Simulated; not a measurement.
# The two refractive indices of NaScSe₂

NaScSe₂ in the trigonal space group R3̄m, a = 3.919 Å and c = 20.708 Å. The program computed the response with PBE, from independent transitions between the bands, on a mesh of 6 × 6 × 6 k-points.

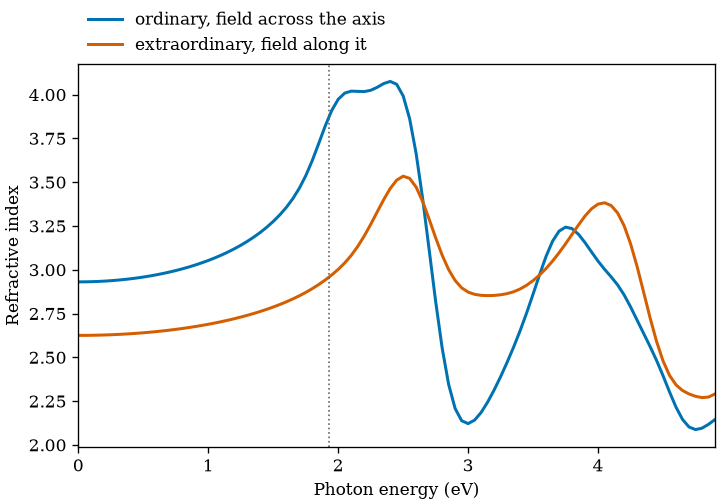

| photon energy (eV) | ordinary | extraordinary | difference |
| --- | --- | --- | --- |
| 0 | 2.931 | 2.625 | −0.306 |
| 1 | 3.053 | 2.689 | −0.364 |

In this calculation the crystal is optically negative below the gap: light polarised along the optic axis sees the lower index, and the difference far below the gap is −0.306. At 1.8 eV, just below the smallest vertical gap on the mesh of 1.93 eV, it is −0.731. The dotted line marks that gap. The run leaves out local fields, which act differently on the two directions, so the difference may come out otherwise with them.

Weak waves in the curves can still stem from the k-mesh. Excitons, which would raise the index near the gap, are left out. The smallest gap of all, 1.30 eV on the mesh, is indirect; the weak absorption that sets in there needs phonons and is missing here. Since PBE tends to underestimate gaps, a measured index is probably lower.

Cost of the run (SCF and optical response, PBE, NaScSe2, 4 atoms, k-mesh 7×7×7, cutoff 420 eV, dense mesh 6×6×6): 29 s of wall time on 4 threads of Arm Neoverse V2, shared host.
